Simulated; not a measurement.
**Run report: BiTe, single-point calculation**

BiTe (Fm-3m, 8 atoms in the cell), computed with DFT, r2SCAN, plane waves, PAW, no spin polarisation.

The structure derives from an entry of the Crystallography Open Database. Figures and captions count atoms from 1; the log counts them from 0 in places.

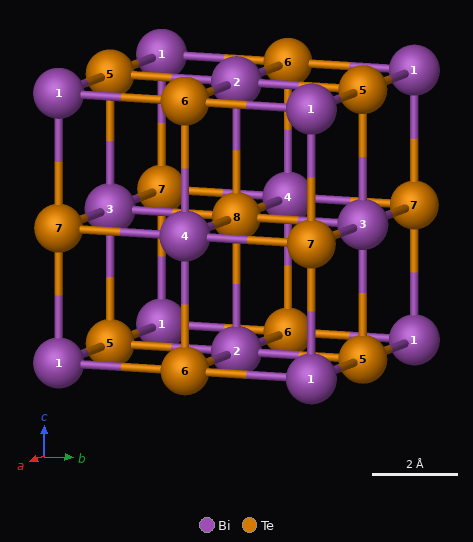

The structure (ball-and-stick view of the cell of the calculation, seen slightly off an axis; atoms are numbered from 1 in the order of the input). An atom can appear more than once, as a periodic image.

Input file
```yaml
crystal:
  lattice:
    - [6.4665480881, 0.0, 0.0]
    - [0.0, -6.4665480881, 0.0]
    - [0.0, 0.0, -6.4665480881]
  atoms:
    - { symbol: Bi, position: [0.0, 0.0, 0.0] }
    - { symbol: Bi, position: [0.5, 0.5, 0.0] }
    - { symbol: Bi, position: [0.5, 0.0, 0.5] }
    - { symbol: Bi, position: [0.0, 0.5, 0.5] }
    - { symbol: Te, position: [0.5, 0.0, 0.0] }
    - { symbol: Te, position: [0.0, 0.5, 0.0] }
    - { symbol: Te, position: [0.0, 0.0, 0.5] }
    - { symbol: Te, position: [0.5, 0.5, 0.5] }
basis:
  ecutwfc: 500
  xc_grid: 1
kpoints:
  mp_grid: { grid: [3, 3, 3] }
hamiltonian:
  xc: r2scan
scf:
  occupations: { method: gaussian, width: 0.15 }
  eigensolver: { kind: davidson }
output:
  forces: true
  eigenvalues: true
  stress: true
```

Run as:
```bash
dft run input.yaml --threads 2 --pin off --max-ram 5120MiB --backend cpu --events-out ev --progress --plain --runs-dir out
```

Output
```
Engine: dft, aarch64-unknown-linux-gnu
Pseudopotentials: kind: paw
Pseudopotential: Bi, paw, valence charge 15, recommended cutoff 500 eV (meta_gga), Bi.paw
Pseudopotential: Te, paw, valence charge 16, recommended cutoff 500 eV (meta_gga), Te.paw
Functional definition: r2SCAN
  parameter k0 = 0.174
  parameter k1 = 0.065
  parameter a1 = 4.9479
  exchange = r2scan_x(k0 = k0, k1 = k1, a1 = a1)
  correlation = r2scan_c
Crystal: 8 atoms, lattice volume = 270.407 Å³
Basis set: ecut = 500 eV, 6931 PW (Γ)
Bands: 75, of which v1, the nominal top of the filled ones, is band 62 counted from 1 (61 counted from 0)
Symmetry: 192 space group operations
Space group: Fm-3m (ITA 225), of the structure as read, at distance tolerance 6.5e-5 Å
k-points: 4 of 27
Non-local potential: Bi, projectors of the file, l = 0: 2, l = 1: 2, l = 2: 2, l = 3: 2
Non-local potential: Te, projectors of the file, l = 0: 2, l = 1: 2, l = 2: 2, l = 3: 2
PAW form: soft (Blöchl's): semilocal exchange-correlation on the pseudo side does not see the compensation charge
PAW frozen core: Bi, regenerated for the run's functional (the file was generated under x = pbe(κ = 0.804, μ = 0.2195149727645171), c = pbe(β = 0.06672455060314922))
PAW frozen core: Te, regenerated for the run's functional (the file was generated under x = pbe(κ = 0.804, μ = 0.2195149727645171), c = pbe(β = 0.06672455060314922))
PAW one-centre angular grid: Bi, 590 points (default); XC on 160 Gauss nodes
PAW one-centre angular grid: Te, 590 points (default); XC on 160 Gauss nodes
Initial density: superposition of atomic densities (neutral atoms: chi_scale 0, normalization atom), corrected by the library's trained network
Initial wavefunctions: pseudopotential atomic-orbital guess
Functional: x = r2scan, c = r2scan; τ floored in thin density (d = 2e-4 eV/Å³)
SCF iter   1: F=—  HF=-77623.512046 eV  |F-HF|=—  |Δ(HF+E_count)|=         —  Δρ=2.77e-3  dr2=2.67e-2  dr2_τ=1.95e-3  ethr=1.77e-3  ⟨swp⟩=13.2  Hψ=1337  notcnv=1  reapply=1
preconditioner: auto → Resta (q_TF=auto, 2.396 Å⁻¹)  ε∞=3.9  [insulator: Δε(μ)=0.473 eV  Ē_g=8.810 eV  σ=0.150 eV  W_gap=0.97  n_scr=80 (ndim 8)  ℏωp=15.0 eV  f_vac=0.012  D(μ)=1.02/eV (n_scr^D=0)  ε∞_Penn≈3.9]
SCF iter   2: F=—  HF=-77623.540552 eV  |F-HF|=—  |Δ(HF+E_count)|=   2.85e-2  Δρ=1.40e-3  dr2=3.76e-3  dr2_τ=1.52e-4  ethr=2.15e-5  ⟨swp⟩=5.2  Hψ=787  notcnv=0  defer=1
SCF iter   3: F=—  HF=-77623.543365 eV  |F-HF|=—  |Δ(HF+E_count)|=   2.81e-3  Δρ=5.21e-4  dr2=5.78e-4  dr2_τ=2.09e-5  ethr=3.03e-6  ⟨swp⟩=3.8  Hψ=672  notcnv=0  defer=1
iter 4 solved again at ethr=2.78e-8 eV; its pass at ethr=4.66e-7 eV (dr2=3.45e-5 eV) is discarded
SCF iter   4: F=—  HF=-77623.544022 eV  |F-HF|=—  |Δ(HF+E_count)|=   6.57e-4  Δρ=8.12e-5  dr2=3.35e-5  dr2_τ=3.67e-7  ethr=2.78e-8  ⟨swp⟩=3.0  Hψ=1276  notcnv=0
SCF iter   5: F=—  HF=-77623.544026 eV  |F-HF|=—  |Δ(HF+E_count)|=   4.23e-6  Δρ=2.57e-5  dr2=1.63e-6  dr2_τ=4.59e-8  ethr=2.70e-8  ⟨swp⟩=3.0  Hψ=636  notcnv=0
SCF iter   6: F=-77623.544027 eV  HF=-77623.544027 eV  |F-HF|=3.41e-8  |Δ(HF+E_count)|=   2.54e-7  Δρ=3.92e-6  dr2=3.90e-8  dr2_τ=8.01e-9  ethr=1.31e-9  ⟨swp⟩=3.0  Hψ=753  notcnv=0
the search or the solves at the SCF's close seem to have found levels that the self-consistency loop had missed (the run counts 3). By its estimate they hold under 1e-12 electrons; where the run keeps them, the occupations were computed again with them
SCF 1 converged in 6 iterations: F = -77623.544027 eV  dr2 = 3.90e-8
  Residual-converged pass: ⟨swp⟩=4.0  Hψ=832  notcnv=0  max |occ|·‖R‖ = 6.4e-6 eV (tolerance 6.7e-6 eV)  dr2=3.96e-8  dr2_τ=8.22e-9  dr2_onsite=9.65e-9  max |Δocc| = 8.3e-9
  greatest PAW one-centre occupation: 0.997 electrons in one spin orbital (limit 2), on the Te atom at site 7 (counted from 0), in its partial waves of l = 2
```

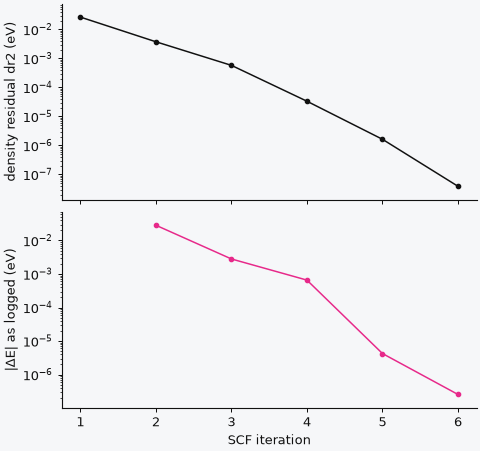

Convergence of the self-consistent field: density residual dr2 and size of the energy change against the SCF iteration. The residual falls at every step.

```
SCF converged after 6 iterations
Free energy (F): -77623.544027 eV
Harris-Foulkes:  -77623.544027 eV  (|F-HF|=3.41e-8)
Internal energy: -77623.532095 eV  (E = F + TS)
E sigma→0 (E₀):  -77623.538061 eV
Entropy (-TS):   -0.011932 eV (-1.491 meV/atom)
Fermi energy:    10.028210 eV
--- Per-component energies (eV) ---
  E_band       = -1546.902139
  E_kinetic    = 1921.347266
  E_local      = -11037.055152  (includes V_loc(G=0)·N_el)
  E_nonlocal   = 1004.641717
  E_hartree    = 5155.811001
  E_xc         = -1022.318790
  E_vxc        = -1070.520994  (∫ρ·V_xc dr)
  E_paw        = -61499.492790  (= ΣΔE_a)
  E_vpaw       = -2747.648671  (= ΣTr[D̂ρ^β])
  E_aug_tail   = -0.001124  (compensation charges beyond the density's cutoff)
  E_vtau       = 70.708542  (kinetic-family band-sum trace: ∫τ·v_τ [+ j·A + Jᵃ·Aᵃ] dr)
  E_ewald      = -12151.105833
  E_core_change = 4.641611  (= ΣΔE_core)
  E_smearing   = -0.011932  (= −TS)
  E_closure    = 0.000000  (closes the sum)
  Σ components = -77623.544027   (vs F -77623.544027, Δ=0.00e0)
--- Forces (eV/Å), atoms counted from 1 ---
  atom   1  Bi     0.00000000    -0.00000000    -0.00000000
  atom   2  Bi     0.00000000    -0.00000000     0.00000000
  atom   3  Bi     0.00000000     0.00000000     0.00000000
  atom   4  Bi     0.00000000    -0.00000000    -0.00000000
  atom   5  Te    -0.00000000     0.00000000    -0.00000000
  atom   6  Te    -0.00000000     0.00000000     0.00000000
  atom   7  Te    -0.00000000     0.00000000     0.00000000
  atom   8  Te    -0.00000000    -0.00000000    -0.00000000
  max |Σ_I F_I| component: 3.14e-28 eV/Å
--- Stress (GPa, compression-positive) ---
       -0.110415       0.000000       0.000000
       -0.000000      -0.110415       0.000000
       -0.000000      -0.000000      -0.110415
  P = ⅓ Tr σ = -0.1104 GPa (-1.104 kbar)
--- Band table (eV) ---
  k-point 0: bands = ["-28.5181", "-28.5181", "-28.5181", "-28.5177", "-28.5177", "-28.5173", "-28.5173", "-28.5173", "-28.5153", "-28.5153", "-28.5153", "-28.5150", "-28.5150", "-28.5150", "-28.5141", "-28.5141", "-28.5141", "-28.5141", "-28.5141", "-28.5141", "-14.2046", "-14.2046", "-14.2046", "-14.1867", "-14.1867", "-14.1866", "-14.1866", "-14.1866", "-14.1831", "-14.1831", "-14.1831", "-14.1819", "-14.1819", "-14.1819", "-14.1722", "-14.1722", "-14.1722", "-14.1722", "-14.1722", "-14.1722", "-4.3771", "-2.5018", "-2.5018", "-2.5018", "-0.5120", "-0.5120", "-0.5120", "1.4976", "3.8040", "3.8040", "3.8040", "5.4704", "5.4704", "5.4704", "5.4704", "5.4704", "5.4704", "6.9666", "6.9666", "6.9666", "12.0334", "12.0334", "12.0334", "12.2896", "12.2896", "12.2896", "13.5547", "13.5547", "13.5547", "13.5547", "13.5547", "13.5547", "14.8063", "14.8063", "14.8063"]
  k-point 1: bands = ["-28.5179", "-28.5179", "-28.5179", "-28.5177", "-28.5176", "-28.5174", "-28.5173", "-28.5173", "-28.5152", "-28.5151", "-28.5150", "-28.5150", "-28.5148", "-28.5148", "-28.5144", "-28.5144", "-28.5143", "-28.5143", "-28.5141", "-28.5141", "-14.2007", "-14.2007", "-14.2000", "-14.1910", "-14.1858", "-14.1857", "-14.1857", "-14.1855", "-14.1840", "-14.1832", "-14.1832", "-14.1831", "-14.1805", "-14.1805", "-14.1760", "-14.1760", "-14.1750", "-14.1750", "-14.1722", "-14.1722", "-4.0334", "-3.1419", "-2.1830", "-2.1830", "-1.1614", "-1.1614", "-0.1725", "0.7666", "4.1342", "4.1342", "4.9410", "4.9410", "5.3435", "5.7817", "5.7817", "6.5154", "6.5154", "7.0047", "7.0047", "8.0796", "9.6319", "10.8299", "10.8299", "12.2878", "12.2878", "12.4418", "12.6475", "13.0434", "13.0434", "13.3010", "13.3010", "13.6888", "14.1736", "14.1736", "14.4821"]
  k-point 2: bands = ["-28.5178", "-28.5178", "-28.5178", "-28.5176", "-28.5176", "-28.5174", "-28.5174", "-28.5174", "-28.5149", "-28.5149", "-28.5149", "-28.5148", "-28.5148", "-28.5147", "-28.5145", "-28.5145", "-28.5144", "-28.5143", "-28.5143", "-28.5143", "-14.1976", "-14.1972", "-14.1972", "-14.1908", "-14.1891", "-14.1884", "-14.1874", "-14.1874", "-14.1826", "-14.1826", "-14.1820", "-14.1807", "-14.1803", "-14.1784", "-14.1766", "-14.1764", "-14.1764", "-14.1752", "-14.1752", "-14.1748", "-3.6909", "-2.8054", "-2.8054", "-2.0593", "-1.6001", "-0.8434", "-0.8434", "0.0695", "4.4621", "5.2609", "5.2609", "5.6690", "5.6690", "6.0283", "6.3909", "6.5638", "7.2951", "7.2951", "7.7023", "8.0667", "9.6231", "9.6379", "10.2671", "10.2671", "11.0016", "11.1893", "11.8945", "11.8945", "12.5051", "13.1395", "13.1395", "13.9831", "14.1542", "14.1542", "14.6741"]
  k-point 3: bands = ["-28.5176", "-28.5176", "-28.5176", "-28.5176", "-28.5176", "-28.5175", "-28.5175", "-28.5175", "-28.5148", "-28.5148", "-28.5148", "-28.5148", "-28.5146", "-28.5146", "-28.5145", "-28.5145", "-28.5145", "-28.5144", "-28.5144", "-28.5144", "-14.1956", "-14.1956", "-14.1956", "-14.1914", "-14.1914", "-14.1901", "-14.1901", "-14.1901", "-14.1817", "-14.1811", "-14.1811", "-14.1811", "-14.1778", "-14.1778", "-14.1770", "-14.1770", "-14.1770", "-14.1752", "-14.1752", "-14.1752", "-3.3505", "-2.4848", "-2.4848", "-2.4848", "-1.4819", "-1.4819", "-1.4819", "-0.6030", "5.9870", "5.9870", "5.9870", "6.6903", "6.6903", "6.6903", "6.8944", "6.8944", "6.8944", "7.3574", "7.3574", "7.7949", "9.7703", "9.7961", "9.7961", "10.4860", "10.4860", "10.4860", "10.5499", "10.5499", "10.5499", "11.3388", "11.3388", "11.3388", "15.2881", "15.2881", "15.2881"]
```

Summary

| quantity | value |
| --- | --- |
| outcome | converged |
| space group (tolerance 0.01 Å) | Fm-3m (225) |
| electrons treated | 124 |
| free energy | −77623.5440 eV |
| Fermi energy | 10.028 eV |
| gap on the k-point mesh | none (metallic) |
| pressure | −0.11 GPa |
| largest force (length of the vector) | under 0.001 eV/Å |
| hardware | 2 threads of Arm Neoverse V2, 24 GiB of memory available, shared host |
| wall time | 6.1 s (CPU time 12 s) |
| peak memory | 0.65 GiB |

Settings chosen away from the usual ones: basis.xc_grid set to 1; kpoints.mp_grid.grid set to [3, 3, 3] (from [6, 6, 6]); scf.eigensolver.kind set to davidson. These settings are looser than, or depart from, a standard set-up, so the numbers are not reference values for this system. Spin–orbit coupling is left out, which matters for Bi.
